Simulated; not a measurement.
# Dopants and impurities in MgF₂

Foreign atoms in MgF₂ (P4₂/mnm): Cu on a Mg site (Cu_Mg); B on a Mg site (B_Mg); Ge on a Mg site (Ge_Mg); Ni on a Mg site (Ni_Mg); Au on a Mg site (Au_Mg); Ag on a Mg site (Ag_Mg). All were run with PBEsol. Each line is the lowest formation energy of one defect, its slope the charge, its dots the transition levels. Chemical potentials are those of the pure elements.

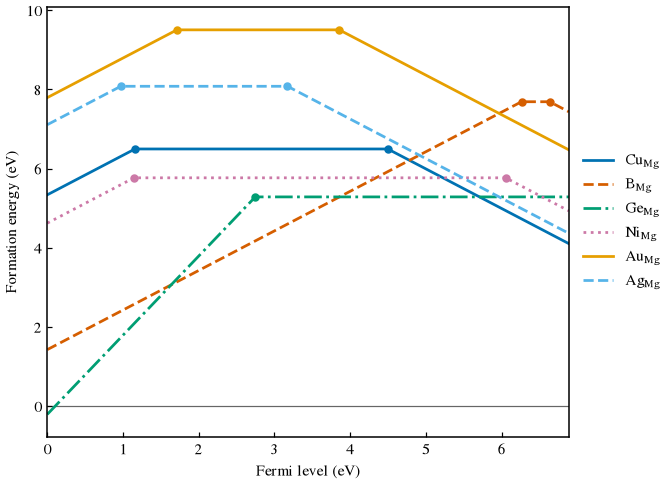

Cu_Mg, B_Mg, Ni_Mg, Au_Mg and Ag_Mg can act either way, depending on the Fermi level.

| defect | charge states | transition levels above the valence edge (eV) |
| --- | --- | --- |
| Cu_Mg | +1 to −1 | +1/0 at 1.16 and 0/−1 at 4.50 |
| B_Mg | +1 to −1 | +1/0 at 6.26 and 0/−1 at 6.63 |
| Ge_Mg | +2 to −1 | +2/0 at 2.75 |
| Ni_Mg | +1 to −1 | +1/0 at 1.14 and 0/−1 at 6.05 |
| Au_Mg | +1 to −1 | +1/0 at 1.71 and 0/−1 at 3.86 |
| Ag_Mg | +1 to −1 | +1/0 at 0.97 and 0/−1 at 3.17 |

Charged states carry finite-size corrections of up to 1.71 eV. The gap of 6.89 eV is that of PBEsol, which is as a rule too small; with a hybrid functional levels can move by an eV or more too. Compounds of the foreign elements can set lower chemical potentials, which raises each defect's energy by an amount of its own and leaves its levels alone; so compare slopes and levels rather than heights.

Unless a measurement is named, the values are calculated.

Wall times in the study that this comes from, which may hold more runs than are used here, on shared hosts:

| run | level | formula | atoms | charge | k-mesh | cutoff | hardware | runs | wall time |
| --- | --- | --- | --- | --- | --- | --- | --- | --- | --- |
| relaxation of atoms | PBEsol | various | 18 to 72 | -1 to +2 | 1×1×1 to 2×2×1 | 420 eV | 4 threads of Arm Neoverse V1 | 15 | 2 s to 3 min each |
| relaxation of atoms | PBEsol, spin-polarised | various | 72 | -1 to +1 | 1×1×1 | 420 eV | 4 threads of Arm Neoverse V1 | 9 | 2 to 5.8 min each |
| SCF and bands | PBEsol | MgF2 | 6 | 0 | 6×6×9 | 420 eV | 4 threads of Arm Neoverse V1 | 10 | 3 to 3.3 s each |
| SCF, from a saved state | PBEsol | various | 72 | -1 to +2 | 2×2×2 | 420 eV | 4 threads of Arm Neoverse V1 | 13 | 84 s to 5.9 min each |
| SCF, from a saved state | PBEsol, spin-polarised | various | 72 | 0 | 2×2×2 | 420 eV | 4 threads of Arm Neoverse V1 | 11 | 2.1 to 5.3 min each |
| SCF and fields at the nuclei, from a saved state | PBEsol, spin-polarised | various | 72 | -1 to +1 | 2×2×2 | 420 eV | 4 threads of Arm Neoverse V1 | 9 | 90 s to 3.6 min each |
| SCF | PBEsol | MgF2 | 18 | 0 | 4×4×2 | 420 eV | 4 threads of Arm Neoverse V1 | 5 | 1.5 to 1.7 s each |
| place-levels (post-processing) | PBEsol | various | 72 | 0 | – | – | 4 threads of Arm Neoverse V1 | 5 | 0.4 to 0.55 s each |
| relaxation of atoms | PBEsol, spin-polarised | Mg23NiF48 | 72 | -1 to +1 | 1×1×1 | 420 eV | 4 threads of Arm Neoverse V2 | 4 | 1.8 to 8.5 min each |
| relaxation of atoms | PBEsol | Mg23NiF48; MgF2 | 18 to 72 | 0 | 1×1×1 to 2×2×1 | 420 eV | 4 threads of Arm Neoverse V2 | 2 | 1.9 s to 1.8 min each |
| SCF and bands | PBEsol | MgF2 | 6 | 0 | 6×6×9 | 420 eV | 4 threads of Arm Neoverse V2 | 2 | 2.5 to 2.7 s each |
| SCF and fields at the nuclei, from a saved state | PBEsol, spin-polarised | Mg23NiF48 | 72 | -1 to +1 | 2×2×2 | 420 eV | 4 threads of Arm Neoverse V2 | 4 | 2.8 to 3.4 min each |
| SCF, from a saved state | PBEsol | Mg23NiF48 | 72 | 0 | 2×2×2 | 420 eV | 4 threads of Arm Neoverse V2 | 4 | 1.8 to 3.2 min each |
| SCF | PBEsol | MgF2 | 18 | 0 | 4×4×2 | 420 eV | 4 threads of Arm Neoverse V2 | 1 | 1.3 s |
| place-levels (post-processing) | PBEsol | Mg23NiF48 | 72 | 0 | – | – | 4 threads of Arm Neoverse V2 | 1 | 0.48 s |

Each time is that of one step. Some steps read the files of earlier runs, which need not all be listed here.
